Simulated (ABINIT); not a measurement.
# GaN (P6_3mc): G0W0 in ABINIT against the plane-wave cutoff, part 2 of 2

Wanted: the cheapest plane-wave cutoff that holds the gap of GaN (P6_3mc).

ABINIT 10.8.3; PBE and many-body steps on it, plane waves. Known limits of the many-body steps: not at the basis limit; exchange with frozen shells missing; no spin-orbit coupling; coarse k mesh.

So far. Step 5 (Empty states on the mesh, 3×3×2 mesh, 56 bands): On this mesh the gap is 2.006 eV. Step 6 (Screening, 3×3×2 mesh, 52 bands, screening to 130.6 eV): Local fields lower ε∞ by 7 %. On a Γ-centred mesh this coarse the value itself is usually too large, while a short band sum pulls it down.

The database entry behind the starting cell differs from later determinations by our own check (about 0.3 % short, ideal inner coordinate), so it need not match the best structure at ambient conditions.

### 8. Screening, 3×3×2 mesh, 52 bands, screening to 130.6 eV

This step: RPA screening on PBE, plane waves, norm-conserving pseudopotentials.

Contents of run.abi:

```
acell 3*1.0 Angstrom
rprim 
  3.179999999980 0.000000000005 0.000000000000
  -1.589999999994 2.753960784015 0.000000000000
  0.000000000000 0.000000000000 5.166000000000
ntypat 2
znucl 31 7
natom 4
typat 1 1 2 2
xred 
  0.333333333333 0.666666666667 0.000000000000
  0.666666666667 0.333333333333 0.500000000000
  0.333333333333 0.666666666667 0.375000000000
  0.666666666667 0.333333333333 0.875000000000
pp_dirpath "pseudos"
pseudos "Ga.upf, N.upf"
ecut 29
ngkpt 3 3 2
nshiftk 1
shiftk 0 0 0
kptopt 1
chksymbreak 0
istwfk *1
occopt 1
irdwfk 1
optdriver 3
nband 52
ecuteps 4.8
inclvkb 2
awtr 1
symchi 1
indata_prefix "in"
outdata_prefix "out"
tmpdata_prefix "tmp"
```

Started as:

```sh
$ OMP_NUM_THREADS=1 mpirun -n 8 abinit run.abi > log
```

Numbers of over 12 decimals in the logs are rounded to 6 here.

The program printed:

```text
.Version 10.8.3 of ABINIT. v10.8.2 released Aug 2026.

 Symmetries : space group P6_3 m c (#186); Bravais hP (primitive hexag.)
[... echo of the input left out ...]
== DATASET  1 ==================================================================
-   mpi_nproc: 8, omp_nthreads: 1 (-1 if OMP is not activated)

--- !DatasetInfo
iteration_state: {dtset: 1, }
dimensions: {natom: 4, nkpt: 6, mband: 52, nsppol: 1, nspinor: 1, nspden: 1, mpw: 2316, }
cutoff_energies: {ecut:  29.0, pawecutdg:  -1.0, }
electrons: {nelect:   3.60000000E+01, charge:   0.00000000E+00, occopt:   1.00000000E+00, tsmear:   1.00000000E-02, }

 SCREENING: Calculation of the susceptibility and dielectric matrices

 Based on a program developped by R.W. Godby, V. Olevano, G. Onida, and L. Reining.
 Incorporated in ABINIT by V. Olevano, G.-M. Rignanese, and M. Torrent.
.Using double precision arithmetic ; gwpc =  8

[... cell and pseudopotentials left out ...]
--------------------------------------------------------------------------------

 ==== K-mesh for the wavefunctions ====
 Number of points in the irreducible wedge :     6
[... list of points left out ...]
 Together with 12 symmetry operations and time-reversal symmetry
 yields    18 points in the full Brillouin Zone.

 ==== Q-mesh for the screening function ====
 Number of points in the irreducible wedge :     6
[... list of points left out ...]
 Together with 12 symmetry operations and time-reversal symmetry
 yields    18 points in the full Brillouin Zone.

 setmesh: FFT mesh size selected  =    18x   18x   36
          total number of points  =        11664

 vcoul_init : cutoff-mode = AUXILIARY_FUNCTION
 q-points for optical limit:   1
     1)      0.000010    0.000020    0.000030

- screening: taking advantage of time-reversal symmetry
- Maximum band index for partially occupied states nbvw = 18
- Remaining bands to be divided among processors   nbcw = 34
- Number of bands treated by each node ~4

 Number of electrons calculated from density =   36.0000; Expected =   36.0000
 average of density, n =  0.117914
 r_s =    1.2651
 omega_plasma =   33.1237 [eV]

 calculating chi0 at frequencies [eV] :
  1    0.000000E+00    0.000000E+00
  2    0.000000E+00    3.312371E+01

--------------------------------------------------------------------------------
  q-point number  1        q = ( 0.000000, 0.000000, 0.000000) [r.l.u.]
--------------------------------------------------------------------------------
[... chi0 elements left out ...]
 For q-point:  0.000010 0.000020 0.000030
  dielectric constant =   9.3822
  dielectric constant without local fields =  10.0368

  Average fulfillment of the sum rule on Im[epsilon] for q-point    1 :     33.27  [%]
[... wings left out ...]
  q-point number  2        q = ( 0.333333, 0.000000, 0.000000) [r.l.u.]
--------------------------------------------------------------------------------
[... chi0 elements left out ...]
  Average fulfillment of the sum rule on Im[epsilon] for q-point    2 :     39.75  [%]

 [... 4 further q-points ...]
```

It took 6.2 s on 8 MPI ranks of Intel Xeon Platinum 8488C (Sapphire Rapids), shared host; peak memory 0.84 GiB.

Numbers from this step:

| Property | Result |
| --- | --- |
| ε∞ with local fields, on this mesh, along the program's q direction | 9.382 |
| the same without local fields | 10.04 |
| plasma frequency | 33.12 eV |
| plane waves in the screening matrix | 147 |

### 9. 29 Ha

The self-energy is evaluated for the states that the input lists, and the levels follow from it, in one-shot runs by the linearised quasiparticle equation.

This step: G0W0 on PBE, plane waves, norm-conserving pseudopotentials.

run.abi, as its differences from that of step 8:

```diff
@@ -25,8 +25,15 @@
 irdwfk 1
-optdriver 3
+optdriver 4
 nband 52
+gwcalctyp 0
+ecutsigx 29
+symsigma 1
+nkptgw 1
+kptgw 
+  0.0000000000 0.0000000000 0.0000000000
+bdgw 
+  17 20
 ecuteps 4.8
-inclvkb 2
-awtr 1
-symchi 1
+irdscr 1
+ppmodel 1
 indata_prefix "in"
```

The program printed:

```text
.Version 10.8.3 of ABINIT. v10.8.2 released Aug 2026.

 Symmetries : space group P6_3 m c (#186); Bravais hP (primitive hexag.)
[... echo of the input left out ...]
== DATASET  1 ==================================================================
-   mpi_nproc: 8, omp_nthreads: 1 (-1 if OMP is not activated)

--- !DatasetInfo
iteration_state: {dtset: 1, }
dimensions: {natom: 4, nkpt: 6, mband: 52, nsppol: 1, nspinor: 1, nspden: 1, mpw: 2316, }
cutoff_energies: {ecut:  29.0, pawecutdg:  -1.0, }
electrons: {nelect:   3.60000000E+01, charge:   0.00000000E+00, occopt:   1.00000000E+00, tsmear:   1.00000000E-02, }

 SIGMA: Calculation of the GW corrections

 Based on a program developped by R.W. Godby, V. Olevano, G. Onida, and L. Reining.
 Incorporated in ABINIT by V. Olevano, G.-M. Rignanese, and M. Torrent.
.Using double precision arithmetic ; gwpc =  8

[... cell and pseudopotentials left out ...]
--------------------------------------------------------------------------------

 ==== K-mesh for the wavefunctions ====
 Number of points in the irreducible wedge :     6
[... list of points left out ...]
 Together with 12 symmetry operations and time-reversal symmetry
 yields    18 points in the full Brillouin Zone.

 ==== Q-mesh for screening function ====
 Number of points in the irreducible wedge :     6
[... list of points left out ...]
 Together with 12 symmetry operations and time-reversal symmetry
 yields    18 points in the full Brillouin Zone.

 vcoul_init : cutoff-mode = AUXILIARY_FUNCTION
 q-points for optical limit:   1
     1)      0.000010    0.000020    0.000030
 setmesh: FFT mesh size selected  =    25x   25x   48
          total number of points  =        30000

 Number of electrons calculated from density =   36.0000; Expected =   36.0000
[...]
number of k-points in IBZ                           6
 number of q-points in IBZ                           6
 number of symmetry operations                      12
 number of k-points in BZ                           18
 number of q-points in BZ                           18
 number of frequencies for dSigma/dE                 9
 frequency step for dSigma/dE [eV]                0.25
 number of omega for Sigma on real axis              0
 max omega for Sigma on real axis  [eV]           0.00
 zcut for avoiding poles [eV]                     0.10

 EPSILON^-1 parameters (SCR file):
 dimension of the eps^-1 matrix on file            147
 dimension of the eps^-1 matrix used               147
 number of plane-waves for wavefunctions          2297
 number of bands                                    52
 number of q-points in IBZ                           6
 number of frequencies                               2
 number of real frequencies                          1
 number of imag frequencies                          1

 matrix elements of self-energy operator (all in [eV])

 Perturbative Calculation

--- !SelfEnergy_ee
iteration_state: {dtset: 1, }
kpoint     : [   0.000,    0.000,    0.000, ]
spin       : 1
KS_gap     :    1.993
QP_gap     :    2.140
Delta_QP_KS:    0.147
data: !SigmaeeData |
     Band     E0 <VxcDFT>   SigX SigC(E0)      Z dSigC/dE  Sig(E)    E-E0       E
       17   5.486 -18.432 -21.387   3.845   0.797  -0.255 -17.722   0.710   6.195
       18   5.486 -18.432 -21.387   3.845   0.797  -0.255 -17.722   0.710   6.195
       19   7.479 -13.938  -9.465  -3.427   0.818  -0.222 -13.082   0.856   8.336
       20   9.812 -13.388  -8.300  -3.906   0.828  -0.208 -12.410   0.978  10.790

== END DATASET(S) ==============================================================
================================================================================

 -outvars: echo values of variables after computation  --------
           etotal      0.0000000000E+00
            nband          52
             nkpt           6
          spgroup         186
 [... the other variables as echoed above ...]

 Calculation completed.
```

It took 3.8 s on 8 MPI ranks; peak memory 0.6 GiB.

This step gave:

| Quantity | Value |
| --- | --- |
| G0W0 gap on the points computed | 2.141 eV |
| starting gap on the mesh | 1.994 eV |
| k of the valence top | 0, 0, 0 |
| k of the conduction bottom | 0, 0, 0 |
| Z at the valence top | 0.797 |
| Z at the conduction bottom | 0.818 |
| least direct G0W0 gap on the computed points | 2.141 eV |

The gap on the mesh goes from 1.99 eV to 2.14 eV, a correction of +0.15 eV.

### 10. Screening, 3×3×2 mesh, 52 bands, screening to 130.6 eV

This step: RPA screening on PBE, plane waves, norm-conserving pseudopotentials.

run.abi, as its differences from that of step 9:

```diff
@@ -16,3 +16,3 @@
 pseudos "Ga.upf, N.upf"
-ecut 29
+ecut 36
 ngkpt 3 3 2
@@ -25,15 +25,8 @@
 irdwfk 1
-optdriver 4
+optdriver 3
 nband 52
-gwcalctyp 0
-ecutsigx 29
-symsigma 1
-nkptgw 1
-kptgw 
-  0.0000000000 0.0000000000 0.0000000000
-bdgw 
-  17 20
 ecuteps 4.8
-irdscr 1
-ppmodel 1
+inclvkb 2
+awtr 1
+symchi 1
 indata_prefix "in"
```

The program printed:

```text
.Version 10.8.3 of ABINIT. v10.8.2 released Aug 2026.

 Symmetries : space group P6_3 m c (#186); Bravais hP (primitive hexag.)
[... echo of the input left out ...]
== DATASET  1 ==================================================================
-   mpi_nproc: 8, omp_nthreads: 1 (-1 if OMP is not activated)

--- !DatasetInfo
iteration_state: {dtset: 1, }
dimensions: {natom: 4, nkpt: 6, mband: 52, nsppol: 1, nspinor: 1, nspden: 1, mpw: 3162, }
cutoff_energies: {ecut:  36.0, pawecutdg:  -1.0, }
[...]
--------------------------------------------------------------------------------
[... chi0 elements left out ...]
 For q-point:  0.000010 0.000020 0.000030
  dielectric constant =   9.2835
  dielectric constant without local fields =   9.9310

  Average fulfillment of the sum rule on Im[epsilon] for q-point    1 :     33.22  [%]
[... wings left out ...]
  q-point number  2        q = ( 0.333333, 0.000000, 0.000000) [r.l.u.]
--------------------------------------------------------------------------------
[... chi0 elements left out ...]
  Average fulfillment of the sum rule on Im[epsilon] for q-point    2 :     39.66  [%]

 [... 4 further q-points ...]
```

It took 5.1 s on 8 MPI ranks; peak memory 0.86 GiB.

This step gave:

```
ε∞ with local fields, on this mesh, along the program's q direction : 9.284
the same without local fields                                       : 9.931
plasma frequency                                                    : 33.12 eV
plane waves in the screening matrix                                 : 147
```

### 11. 36 Ha

This step: G0W0 on PBE, plane waves, norm-conserving pseudopotentials.

run.abi, as its differences from that of step 10:

```diff
@@ -25,8 +25,15 @@
 irdwfk 1
-optdriver 3
+optdriver 4
 nband 52
+gwcalctyp 0
+ecutsigx 36
+symsigma 1
+nkptgw 1
+kptgw 
+  0.0000000000 0.0000000000 0.0000000000
+bdgw 
+  17 20
 ecuteps 4.8
-inclvkb 2
-awtr 1
-symchi 1
+irdscr 1
+ppmodel 1
 indata_prefix "in"
```

The program printed:

```text
.Version 10.8.3 of ABINIT. v10.8.2 released Aug 2026.

 Symmetries : space group P6_3 m c (#186); Bravais hP (primitive hexag.)
[... echo of the input left out ...]
== DATASET  1 ==================================================================
-   mpi_nproc: 8, omp_nthreads: 1 (-1 if OMP is not activated)

--- !DatasetInfo
iteration_state: {dtset: 1, }
dimensions: {natom: 4, nkpt: 6, mband: 52, nsppol: 1, nspinor: 1, nspden: 1, mpw: 3162, }
cutoff_energies: {ecut:  36.0, pawecutdg:  -1.0, }
[...]
18   5.475 -18.443 -21.421   3.847   0.797  -0.255 -17.751   0.692   6.167
       19   7.481 -13.937  -9.460  -3.426   0.818  -0.222 -13.077   0.860   8.341
       20   9.813 -13.383  -8.295  -3.905   0.828  -0.208 -12.404   0.979  10.792

== END DATASET(S) ==============================================================
================================================================================

 -outvars: echo values of variables after computation  --------
           etotal      0.0000000000E+00
            nband          52
             nkpt           6
          spgroup         186
 [... the other variables as echoed above ...]

 Calculation completed.
```

Wall time 3.3 s (8 MPI ranks); peak memory 0.75 GiB.

Numbers from this step:

| Property | Result |
| --- | --- |
| G0W0 gap on the points computed | 2.174 eV |
| starting gap on the mesh | 2.006 eV |
| k of the valence top | 0, 0, 0 |
| k of the conduction bottom | 0, 0, 0 |
| least direct G0W0 gap on the computed points | 2.174 eV |

Against the run before, the gap moves by +0.033 eV.

### 12. Screening, 3×3×2 mesh, 52 bands, screening to 130.6 eV

This step: RPA screening on PBE, plane waves, norm-conserving pseudopotentials.

run.abi, as its differences from that of step 11:

```diff
@@ -16,3 +16,3 @@
 pseudos "Ga.upf, N.upf"
-ecut 36
+ecut 45
 ngkpt 3 3 2
@@ -25,15 +25,8 @@
 irdwfk 1
-optdriver 4
+optdriver 3
 nband 52
-gwcalctyp 0
-ecutsigx 36
-symsigma 1
-nkptgw 1
-kptgw 
-  0.0000000000 0.0000000000 0.0000000000
-bdgw 
-  17 20
 ecuteps 4.8
-irdscr 1
-ppmodel 1
+inclvkb 2
+awtr 1
+symchi 1
 indata_prefix "in"
```

The program printed:

```text
.Version 10.8.3 of ABINIT. v10.8.2 released Aug 2026.

 Symmetries : space group P6_3 m c (#186); Bravais hP (primitive hexag.)
[... echo of the input left out ...]
== DATASET  1 ==================================================================
-   mpi_nproc: 8, omp_nthreads: 1 (-1 if OMP is not activated)

--- !DatasetInfo
iteration_state: {dtset: 1, }
dimensions: {natom: 4, nkpt: 6, mband: 52, nsppol: 1, nspinor: 1, nspden: 1, mpw: 4419, }
cutoff_energies: {ecut:  45.0, pawecutdg:  -1.0, }
[...]
--------------------------------------------------------------------------------
[... chi0 elements left out ...]
 For q-point:  0.000010 0.000020 0.000030
  dielectric constant =   9.2804
  dielectric constant without local fields =   9.9278

  Average fulfillment of the sum rule on Im[epsilon] for q-point    1 :     33.22  [%]
[... wings left out ...]
  q-point number  2        q = ( 0.333333, 0.000000, 0.000000) [r.l.u.]
--------------------------------------------------------------------------------
[... chi0 elements left out ...]
  Average fulfillment of the sum rule on Im[epsilon] for q-point    2 :     39.67  [%]

 [... 4 further q-points ...]
```

It took 7.9 s on 8 MPI ranks; peak memory 1.2 GiB; 59 s of CPU time.

Numbers from this step:

```
ε∞ with local fields, on this mesh, along the program's q direction : 9.280
the same without local fields                                       : 9.928
plasma frequency                                                    : 33.12 eV
plane waves in the screening matrix                                 : 147
```

### 13. 45 Ha

This step: G0W0 on PBE, plane waves, norm-conserving pseudopotentials.

run.abi, as its differences from that of step 12:

```diff
@@ -25,8 +25,15 @@
 irdwfk 1
-optdriver 3
+optdriver 4
 nband 52
+gwcalctyp 0
+ecutsigx 45
+symsigma 1
+nkptgw 1
+kptgw 
+  0.0000000000 0.0000000000 0.0000000000
+bdgw 
+  17 20
 ecuteps 4.8
-inclvkb 2
-awtr 1
-symchi 1
+irdscr 1
+ppmodel 1
 indata_prefix "in"
```

The program printed:

```text
.Version 10.8.3 of ABINIT. v10.8.2 released Aug 2026.

 Symmetries : space group P6_3 m c (#186); Bravais hP (primitive hexag.)
[... echo of the input left out ...]
== DATASET  1 ==================================================================
-   mpi_nproc: 8, omp_nthreads: 1 (-1 if OMP is not activated)

--- !DatasetInfo
iteration_state: {dtset: 1, }
dimensions: {natom: 4, nkpt: 6, mband: 52, nsppol: 1, nspinor: 1, nspden: 1, mpw: 4419, }
cutoff_energies: {ecut:  45.0, pawecutdg:  -1.0, }
[...]
18   5.475 -18.443 -21.431   3.846   0.797  -0.255 -17.759   0.683   6.158
       19   7.481 -13.938  -9.461  -3.426   0.818  -0.222 -13.078   0.861   8.341
       20   9.812 -13.384  -8.297  -3.905   0.828  -0.208 -12.406   0.978  10.790

== END DATASET(S) ==============================================================
================================================================================

 -outvars: echo values of variables after computation  --------
           etotal      0.0000000000E+00
            nband          52
             nkpt           6
          spgroup         186
 [... the other variables as echoed above ...]

 Calculation completed.
```

Run time: 3.3 s. Hardware: 8 MPI ranks; peak memory 0.81 GiB; 23 s of CPU time.

This step gave:

```yaml
g0w0_gap_on_the_points_computed: 2.183 eV
starting_gap_on_the_mesh: 2.006 eV
k_of_the_valence_top: 0, 0, 0
k_of_the_conduction_bottom: 0, 0, 0
least_direct_g0w0_gap_on_the_computed_points: 2.183 eV
```

Against the run before, the gap moves by +0.009 eV.

### 14. Side by side

Times are wall times on 8 MPI ranks of Intel Xeon Platinum 8488C (Sapphire Rapids), shared host, good to a factor of about two. A run's time includes the screening step that it read.

```tsv
run	mesh	bands	screening cutoff (eV)	DFT gap (eV)	gap on the mesh (eV)	direct (eV)	ε∞ used	time
22 Ha	3×3×2	52	130.6	1.882	1.987	1.987	10.25	8.7 s
29 Ha	3×3×2	52	130.6	1.994	2.141	2.141	9.38	10 s
36 Ha	3×3×2	52	130.6	2.006	2.174	2.174	9.28	8.4 s
45 Ha	3×3×2	52	130.6	2.006	2.183	2.183	9.28	11 s
```

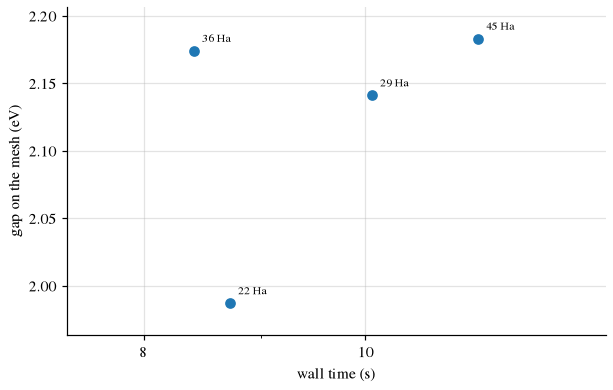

Result against wall time.

### 15. Results

| Property | Result |
| --- | --- |
| 22 Ha | 1.987 eV |
| 29 Ha | 2.141 eV |
| 36 Ha | 2.174 eV |
| 45 Ha | 2.183 eV |
| known limits | not at the basis limit; exchange with frozen shells missing; no spin-orbit coupling; coarse k mesh |

What this shows: The setting moved: plane-wave cutoff. From 22 Ha to 45 Ha the gap moves by +0.20 eV. It holds to 0.03 eV from 36 Ha on. Bands and screening cutoff are coupled, so a series along one setting does not show full convergence. Bands and cutoff are finite, so the gap is not at the basis limit. The miss can reach some tenths of an eV and take either sign; the mesh is an error of its own. In the G0W0 runs levels were corrected at 1 k point alone, so a gap called «on the mesh» is the least over those, and an edge elsewhere would be missed. The 3×3×2 mesh is coarse for this cell, which bears on the long-range parts of exchange and screening. The norm-conserving file of at least one element keeps a d shell over frozen s and p shells of the same row. Exchange with those shells is missing from the self-energy, an error of 0.3 to 0.9 eV in cases checked, whose sign depends on which edge lies on those atoms. The many-body steps are scalar-relativistic: spin-orbit coupling is not in them.

[Paths, hosts, dates, memory and timing lines, banners, echoed tables and standing remarks are left out of the program output.]

[Logs are printed without paths, hosts, clocks, repeated set-up lines and the standing remarks that a program may print on its own settings, such as how far it seeks lower states.]

[Runs of the session that timed out or met a known fault of the program may be left out.]

[Hosts, paths, dates, database ids (printed as entryN), source tags and the programs' standing remarks are cut or masked in the printed files.]

[G0W0 gaps are taken among the corrected bands and points alone; a level outside them can change the order at an edge.]

[Where the unnamed code stands beside ABINIT at settings called matched, ABINIT's density can come from a denser mesh and the files from another edition; pairs whose starting gaps differed by over 0.03 eV were left out, so agreement reads better than it is.]
